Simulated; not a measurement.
**Single-point calculation of C3H4N (charge −1)**

The run: single-point calculation of C3H4N, charge −1. Method and program: RKS PBE-D4/def2-TZVPPD.

The geometry comes from this level: PBE0-D4/def2-TZVPD.

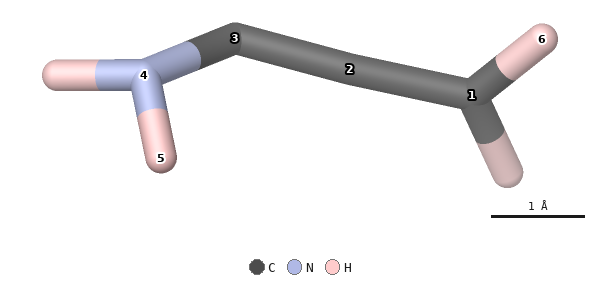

The structure (stick view, seen at a tilt; atoms are numbered from 1 in the order of the input).

The input:
```yaml
crystal:
  periodic: [false, false, false]
  atoms:
    - {symbol: C, position_ang: [-0.094168, 1.326796, -0.076835]}
    - {symbol: C, position_ang: [-0.172289, 0.074760, 0.394975]}
    - {symbol: C, position_ang: [-0.341185, -1.093246, 0.894127]}
    - {symbol: N, position_ang: [0.553117, -2.178512, 0.792883]}
    - {symbol: H, position_ang: [1.157954, -2.167017, -0.029461]}
    - {symbol: H, position_ang: [0.384123, 2.132854, 0.483565]}
    - {symbol: H, position_ang: [-0.530301, 1.617681, -1.034723]}
    - {symbol: H, position_ang: [0.093077, -3.071806, 0.860441]}
basis:
  gaussian: {orbitals: "def2-TZVPPD.json"}
total_charge: -1
hamiltonian: {xc: pbe, dispersion: d4}
```

Machine: 2 threads of Arm Neoverse V1, 23 GiB of memory available, shared host.

Command:
```bash
dft run in.yaml --threads 2 --pin off --events-out ev --progress --plain --max-ram 4352MiB
```

Log:
```
Functional definition: PBE
  name "PBE"
  cite "Perdew, Burke & Ernzerhof, Phys. Rev. Lett. 77, 3865 (1996) doi:10.1103/PhysRevLett.77.3865"
  parent pbe
  parameter kappa = 0.804
  parameter beta = 0.06672455060314922
  exchange = pbe_x(kappa = kappa, mu = beta*pi^2/3)
  correlation = pbe_c(beta = beta)
937 factors; their error is unknown
mean field evaluation 1: about -4651.6731 eV, gradient 5.6e1 eV
mean field evaluation 2: about -4607.5097 eV, gradient 1.2e2 eV
mean field evaluation 4: about -4658.3018 eV, gradient 2.4e1 eV
mean field evaluation 8: about -4659.6456 eV, gradient 4.8e-1 eV
mean field evaluation 16: about -4659.6264 eV, gradient 4.3e-4 eV
mean field -4659.62637505 eV, -171.2381108749 hartree, gradient 7.9e-5 eV, S^2 0.000000; 0 other end points of the search recorded, 0 dependent functions left out
reference -4659.62642291 eV, -171.2381126337 hartree; 15, 15 occupied and 201, 201 virtual orbitals, 937 factors
Total energy: -4659.76359803 eV, -171.2431537263 hartree
```

Results in brief:

- outcome: converged
- total energy: −4659.7636 eV
- mean-field energy: −4659.6264 eV
- dispersion energy: −0.1372 eV
- SCF solution under orbital rotations: stable
- wall time: 2.7 s (CPU time 5 s)
- peak memory: 0.2 GiB
